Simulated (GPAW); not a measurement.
# Magnetic state of YCrO4 from several starts

A self-consistent run ends on one state, which hangs on the start. Several orders of YCrO4 are started in GPAW and their energies compared.

Calculated with GPAW 26.7.0; PBE with U = 3.5 eV on Cr d; plane waves with GPAW's PAW setups, scalar-relativistic.

## (1) The structure

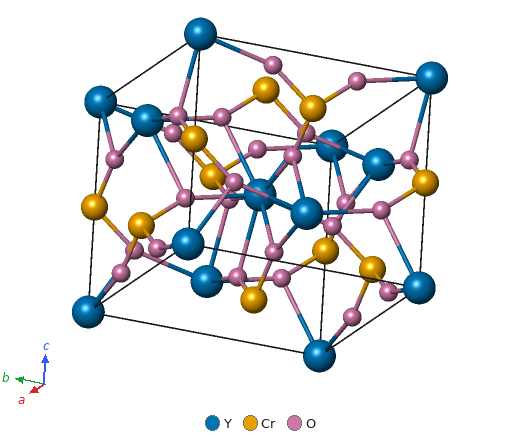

The starting structure, seen from a free direction (yttrium blue, chromium orange, oxygen pink). This picture shows the conventional cell, with its axes. Some periodic images of atoms are drawn too.

## (2) Order 1, typed as ferro ++

Parallel moments need no larger cell; this start tests for a ferromagnetic state only. A Hubbard U of customary size acts on the open shell; it was not fitted to this crystal.

Input file order1.py:

```python
import json
import numpy as np
from ase import Atoms
from ase.parallel import paropen, parprint
from gpaw import GPAW

atoms = Atoms(['Y', 'Y', 'Cr', 'Cr', 'O', 'O', 'O', 'O', 'O', 'O', 'O', 'O'],
    cell=[[-3.556, 3.556, 3.1255],
         [3.556, -3.556, 3.1255],
         [3.556, 3.556, -3.1255]],
    scaled_positions=[[0.0, 0.0, 0.0],
         [0.75, 0.25, 0.5],
         [0.5, 0.5, 0.0],
         [0.25, 0.75, 0.5],
         [0.514, 0.332, 0.182],
         [0.082, 0.4, 0.318],
         [0.15, 0.332, 0.818],
         [0.082, 0.764, 0.682],
         [0.236, 0.918, 0.318],
         [0.668, 0.486, 0.818],
         [0.6, 0.918, 0.682],
         [0.668, 0.85, 0.182]],
    pbc=True,
    magmoms=[0.0, 0.0, 3.0, 3.0, 0.0, 0.0, 0.0, 0.0, 0.0, 0.0, 0.0, 0.0])
atoms.calc = GPAW(mode={'name': 'pw', 'ecut': 700},
    xc='PBE',
    kpts={'size': (6, 6, 6), 'gamma': True},
    occupations={'name': 'fermi-dirac', 'width': 0.1},
    convergence={'density': 1e-05, 'energy': 1e-05},
    maxiter=200,
    setups={'Cr': ':d,3.5'},
    txt='order1.txt')
e = atoms.get_potential_energy(force_consistent=True)
res = {'free_energy': e, 'energy_sigma0': atoms.get_potential_energy(), 'fermi_energy': atoms.calc.get_fermi_level()}
res['moments'] = atoms.get_magnetic_moments().tolist()
res['total'] = atoms.get_magnetic_moment()
parprint('site moments (muB):', np.round(res['moments'], 3))
parprint(f"total moment: {res['total']:.3f} muB")
parprint(f'free energy: {e:.6f} eV')
atoms.calc.write('order1.gpw')
with paropen('results.json', 'w') as f:
    json.dump(res, f)
```

Command:

```console
> OMP_NUM_THREADS=1 mpirun -n 4 gpaw python order1.py > order1.log
```

Numbers of over 12 decimals in the logs are rounded to 6 here.

Output:

```text
site moments (muB): [ 0.015  0.015  1.049  1.049 -0.015 -0.015 -0.015 -0.015 -0.015 -0.015
 -0.015 -0.015]
total moment: 2.000 muB
free energy: -92.872462 eV

--- order1.txt ---
Input parameters:
  mode=PW(ecut=700),
  convergence={'density': 1e-05, 'energy': 1e-05},
  kpts=MonkhorstPack(size=(6, 6, 6), gamma=True),
  maxiter=200,
  occupations=Occupations(name='fermi-dirac', width=0.1),
  setups={'Cr': ':d,3.5'},
  xc=XC(name='PBE')

Diagonalizing LCAO Hamiltonian
Converting LCAO to pw mode

           O
        CrY    O O
                O
                 Cr
             O    O O
        Y

Atoms  # Å, Bohr magnetons
|    | symbol |        x |         y |         z |    initial magnetic moments |
|----|--------|----------|-----------|-----------|-----------------------------|
|  0 |      Y | 0.000000 |  0.000000 |  0.000000 | ( 0.0000,  0.0000,  0.0000) |
|  1 |      Y | 0.000000 |  3.556000 |  1.562750 | ( 0.0000,  0.0000,  0.0000) |
|  2 |     Cr | 0.000000 |  0.000000 |  3.125500 | ( 0.0000,  0.0000,  3.0000) |
|  3 |     Cr | 3.556000 |  0.000000 |  1.562750 | ( 0.0000,  0.0000,  3.0000) |
|  4 |      O | 0.000000 |  1.294384 |  2.075332 | ( 0.0000,  0.0000,  0.0000) |
|  5 |      O | 2.261616 | -0.000000 |  0.512582 | ( 0.0000,  0.0000,  0.0000) |
|  6 |      O | 3.556000 |  2.261616 | -1.050168 | ( 0.0000,  0.0000,  0.0000) |
|  7 |      O | 4.850384 |  0.000000 |  0.512582 | ( 0.0000,  0.0000,  0.0000) |
|  8 |      O | 3.556000 | -1.294384 |  2.612918 | ( 0.0000,  0.0000,  0.0000) |
|  9 |      O | 2.261616 |  3.556000 |  1.050168 | ( 0.0000,  0.0000,  0.0000) |
| 10 |      O | 3.556000 |  1.294384 |  2.612918 | ( 0.0000,  0.0000,  0.0000) |
| 11 |      O | 1.294384 |  0.000000 |  4.175668 | ( 0.0000,  0.0000,  0.0000) |

Unit cell  # Å
| periodic |         x |         y |         z |  lengths |     angles |
|----------|-----------|-----------|-----------|----------|------------|
|      yes | -3.556000 |  3.556000 |  3.125500 | 5.921066 | 106.178890 |
|      yes |  3.556000 | -3.556000 |  3.125500 | 5.921066 | 106.178890 |
|      yes |  3.556000 |  3.556000 | -3.125500 | 5.921066 | 116.277906 |

Number of symmetries: 8

BZ-sampling:
  Number of BZ points: 216
  Number of IBZ points: 30

  Monkhorst-Pack size: [6, 6, 6]
  Monkhorst-Pack shift: [0.083333, 0.083333, 0.083333]

K-points  # in reciprocal-cell coordinates
|     |                                coordinates |     weight |
|-----|--------------------------------------------|------------|
|   0 | (  0.00000000,   0.00000000,   0.00000000) | 0.00462963 |
|   1 | (  0.16666667,  -0.16666667,   0.00000000) | 0.01851852 |
|   2 | (  0.16666667,  -0.16666667,   0.16666667) | 0.01851852 |
|   3 | (  0.16666667,   0.00000000,   0.00000000) | 0.03703704 |
|   4 | (  0.16666667,   0.16666667,  -0.16666667) | 0.00925926 |
|   5 | (  0.33333333,  -0.33333333,   0.00000000) | 0.01851852 |
|   6 | (  0.33333333,  -0.33333333,   0.16666667) | 0.03703704 |
|   7 | (  0.33333333,  -0.33333333,   0.33333333) | 0.01851852 |
|   8 | (  0.33333333,  -0.16666667,   0.00000000) | 0.07407407 |
|   9 | (  0.33333333,  -0.16666667,   0.16666667) | 0.03703704 |
| ... |                                            |            |
|  29 | (  0.50000000,   0.50000000,   0.50000000) | 0.00462963 |

Plane wave coefficients: 6702
Cutoff: 700.0 eV

Spin-components: 2 (collinear spins)
Bands:           57
Projectors:      64
Spin-degeneracy: 1
Datatype:        complex128

Parallelization:
  kpt:    4
  domain: 1
  band:   1

Density:
  Valence electrons: 82.0
  Components: 2
  Grid points: [40 40 40]
  Charge: 0.0  # |e|

Potential:
  Grid points: [40 40 40]

species:
  Y:
    name:    Yttrium
    Z:       39.0
    valence: 11
    core:    28
    charge:  0.0  # [|e|]
    compensation charges:
      type: gauss
      rc: 0.40  # [Å]
      lmax: 2
    cutoffs:
      filter: 2.39  # [Å]
      core: 1.70  # [Å]
    projectors
    | kind |    occ | energy [eV] | rcut [Å] |
    |------|--------|-------------|----------|
    |   4s |  2.000 |     -47.973 |    1.328 |
    |   5s |  2.000 |      -4.101 |    1.328 |
    |   4p |  6.000 |     -27.921 |    1.318 |
    |   5p |  0.000 |      -1.441 |    1.318 |
    |   4d |  1.000 |      -2.517 |    1.286 |
    |    d |        |      24.695 |    1.286 |

    Using partial waves for Y as LCAO basis

  Cr:
    name:    Chromium
    Z:       24.0
    valence: 6
    core:    18
    charge:  0.0  # [|e|]
    Hubbard: {U: 3.5,  # eV
              l: 2,
              scale: True}
    compensation charges:
      type: gauss
      rc: 0.35  # [Å]
      lmax: 2
    cutoffs:
      filter: 2.14  # [Å]
      core: 3.04  # [Å]
    projectors
    | kind |    occ | energy [eV] | rcut [Å] |
    |------|--------|-------------|----------|
    |   4s |  1.000 |      -4.007 |    1.164 |
    |   4p |  0.000 |      -0.989 |    1.217 |
    |   3d |  5.000 |      -2.913 |    1.111 |
    |    s |        |      23.205 |    1.164 |
    |    p |        |      26.223 |    1.217 |
    |    d |        |      24.299 |    1.111 |

    Using partial waves for Cr as LCAO basis

  O:
    name:    Oxygen
    Z:       8.0
    valence: 6
    core:    2
    charge:  0.0  # [|e|]
    compensation charges:
      type: gauss
      rc: 0.21  # [Å]
      lmax: 2
    cutoffs:
      filter: 1.17  # [Å]
      core: 0.83  # [Å]
    projectors
    | kind |    occ | energy [eV] | rcut [Å] |
    |------|--------|-------------|----------|
    |   2s |  2.000 |     -23.961 |    0.688 |
    |   2p |  4.000 |      -9.029 |    0.598 |
    |    s |        |       3.251 |    0.688 |
    |    p |        |      18.182 |    0.598 |
    |    d |        |       0.000 |    0.619 |

    Using partial waves for O as LCAO basis

Reference energy: -257674.341174  # eV

eigensolver:
  PPCG
  Converge bands: occupied
  niter=2

density mixing:
  MSR1-Mixer
  Pratt-step length: 0.05
  Maximum mixing coefficient: 0.75
  Old densities: 10
  SVD Regularization: 0.005
  Good broyden scale: 1.0
  Trust region scale: 1.0
  Backstep threshold: 4.0
  History deletion threshold: 6.0
  Fourier metric: weight=20.0, sigma=0.015

occupation numbers:
  Fermi-Dirac:
    width: 0.1000  # eV

poisson solver:
  ecut: 5600.0  # eV

xc functional:
  name: PBE with 2 nearest neighbor stencil

convergence criteria:
- Maximum integral of absolute [dens]ity change: 1e-05 electrons / valence electron
- Maximum [total energy] change in last 3 cyles: 1e-05 eV / valence electron
- Maximum integral of absolute [eigenst]ate change: 4e-08 eV^2 / valence electron
maximum number of iterations: 200

SCF iterations
|iter     |      energy | eigst |  dens |  magmom |
|---------|-------------|-------|-------|---------|
|iter:   1| -101.949160 | +0.40 |       |  +5.9705|
|iter:   2|  -98.079850 | -0.99 | -0.66 |  +5.7720|
|iter:   3|  -91.859739 | -0.27 | -0.73 |  +4.6356|
|iter:   4|  -92.026253 | -0.99 | -1.08 |  +3.5343|
|iter:   5|  -92.433604 | -2.00 | -1.33 |  +2.7145|
|iter:   6|  -92.672644 | -2.30 | -1.61 |  +2.0160|
|iter:   7|  -92.774075 | -2.56 | -1.99 |  +1.9266|
|iter:   8|  -92.852039 | -2.77 | -2.14 |  +1.9726|
|iter:   9|  -92.868393 | -3.27 | -2.34 |  +2.0340|
|iter:  10|  -92.870165 | -3.80 | -2.74 |  +1.9989|
|iter:  11|  -92.870393 | -4.42 | -3.30 |  +2.0005|
|iter:  12|  -92.870471c| -4.80 | -3.64 |  +2.0000|
|iter:  13|  -92.870475c| -5.23 | -3.71 |  +2.0000|
|iter:  14|  -92.870466c| -5.66 | -4.09 |  +2.0000|
|iter:  15|  -92.870479c| -6.13 | -4.59 |  +2.0001|
|iter:  16|  -92.870481c| -6.49 | -4.90 |  +2.0000|
|iter:  17|  -92.870483c| -6.90 | -5.30c|  +2.0000|
|iter:  18|  -92.870484c| -7.29 | -5.43c|  +2.0000|
|iter:  19|  -92.870484c| -7.76c| -5.80c|  +2.0000|

Converged in 19 steps
Energy contributions relative to reference atoms: (reference = -257674.341174)

Energy contributions:
  Kinetic:          67.458225
  Coulomb:         -90.416763
  Zero:              2.183409
  External:          0.000000
  Xc:              -72.093378
  Entropy:          -0.003956
  Spinorbit:         0.000000
  ----------------------------
  Free energy:     -92.872462
  Extrapolated:    -92.870484

dipole moment: (-9.800961, -34.741319, -3.771506)  # |e|*Ang

Total magnetic moment: (0.000000, 0.000000, 2.000002)

Local magnetic moments
|        x |        y |         z |
|----------|----------|-----------|
| 0.000000 | 0.000000 |  0.014895 |  # Y    0
| 0.000000 | 0.000000 |  0.014896 |  # Y    1
| 0.000000 | 0.000000 |  1.048908 |  # Cr   2
| 0.000000 | 0.000000 |  1.048909 |  # Cr   3
| 0.000000 | 0.000000 | -0.014694 |  # O    4
| 0.000000 | 0.000000 | -0.014694 |  # O    5
| 0.000000 | 0.000000 | -0.014694 |  # O    6
| 0.000000 | 0.000000 | -0.014694 |  # O    7
| 0.000000 | 0.000000 | -0.014694 |  # O    8
| 0.000000 | 0.000000 | -0.014694 |  # O    9
| 0.000000 | 0.000000 | -0.014694 |  # O   10
| 0.000000 | 0.000000 | -0.014694 |  # O   11

Fermi level: 5.005
Eigenvalues  # (at kpt = [0.000, 0.000, 0.000])
| band index |      eig [eV] | occ [0-1] |      eig [eV] | occ [0-1] |
|------------|---------------|-----------|---------------|-----------|
|          0 |       -36.532 |     1.000 |       -36.521 |     1.000 |
|        ... |               |           |               |           |
|         33 |         2.019 |     1.000 |         1.966 |     1.000 |
|         34 |         2.769 |     1.000 |         2.796 |     1.000 |
|         35 |         2.769 |     1.000 |         2.835 |     1.000 |
|         36 |         2.893 |     1.000 |         2.835 |     1.000 |
|         37 |         2.934 |     1.000 |         2.932 |     1.000 |
|         38 |         2.934 |     1.000 |         2.932 |     1.000 |
|         39 |         3.346 |     1.000 |         3.243 |     1.000 |
|         40 |         3.716 |     1.000 |         6.233 |     0.000 |
|         41 |         4.401 |     0.998 |         7.235 |     0.000 |
|         42 |         5.157 |     0.179 |         7.275 |     0.000 |
|         43 |         6.306 |     0.000 |         8.310 |     0.000 |
|         44 |         6.501 |     0.000 |         8.325 |     0.000 |
|         45 |         7.575 |     0.000 |         8.475 |     0.000 |
|         46 |         8.090 |     0.000 |         8.572 |     0.000 |
|         47 |         8.090 |     0.000 |         8.572 |     0.000 |
|         48 |         8.489 |     0.000 |         8.997 |     0.000 |
|        ... |               |           |               |           |
|         56 |        11.670 |     0.000 |        11.716 |     0.000 |

Gap: 0.617 eV
Transition (v -> c):
  (s=0, k=18, n=41, [0.50, 0.00, 0.50]) -> (s=0, k=0, n=42, [0.00, 0.00, 0.00])
Direct/indirect transitions are different
Direct gap: 0.756 eV
Transition at: (s=0, k=0, n=41, [0.00, 0.00, 0.00])
```

The job ended after 3.8 min (4 MPI ranks of Arm Neoverse V2, shared host; peak memory 1.9 GiB; 15 min of CPU time).

Spin moment in the augmentation sphere by atom:

| atom | spin moment in the augmentation sphere (μB) |
| --- | --- |
| Y1 | 0.01 |
| Y2 | 0.01 |
| Cr3 | 1.05 |
| Cr4 | 1.05 |
| O5 | -0.01 |
| O6 | -0.01 |
| O7 | -0.01 |
| O8 | -0.01 |
| O9 | -0.01 |
| O10 | -0.01 |
| O11 | -0.01 |
| O12 | -0.01 |

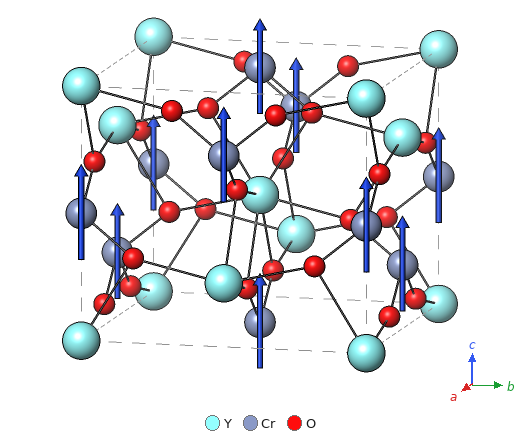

Spin moment in the augmentation sphere as arrows, the longest 1.05 μB. Up and down stand for the sign. Arrows give size and sign along the axis of quantisation, drawn up and down the page. Some periodic images of atoms are drawn too.

Numbers from this step:

* magnetization: 2.000 μB
* final state: ferromagnetic

After 19 cycles the largest moment stands at 1.05 μB.

(Part 1 of 2 ends here.)

[Logs and program files are shortened in this print: banners, set-up blocks, solver, clock and traceback lines can be left out without a mark of their own.]

[Logs are printed without paths, hosts, clocks, repeated set-up lines and the standing remarks that a program may print on its own settings, such as how far it seeks lower states.]

[Hosts, paths, dates, database ids (printed as entryN), source tags and the programs' standing remarks are cut or masked in the printed files.]

[Where a cell is said to come from a database of computed structures, the database is the Materials Project.]
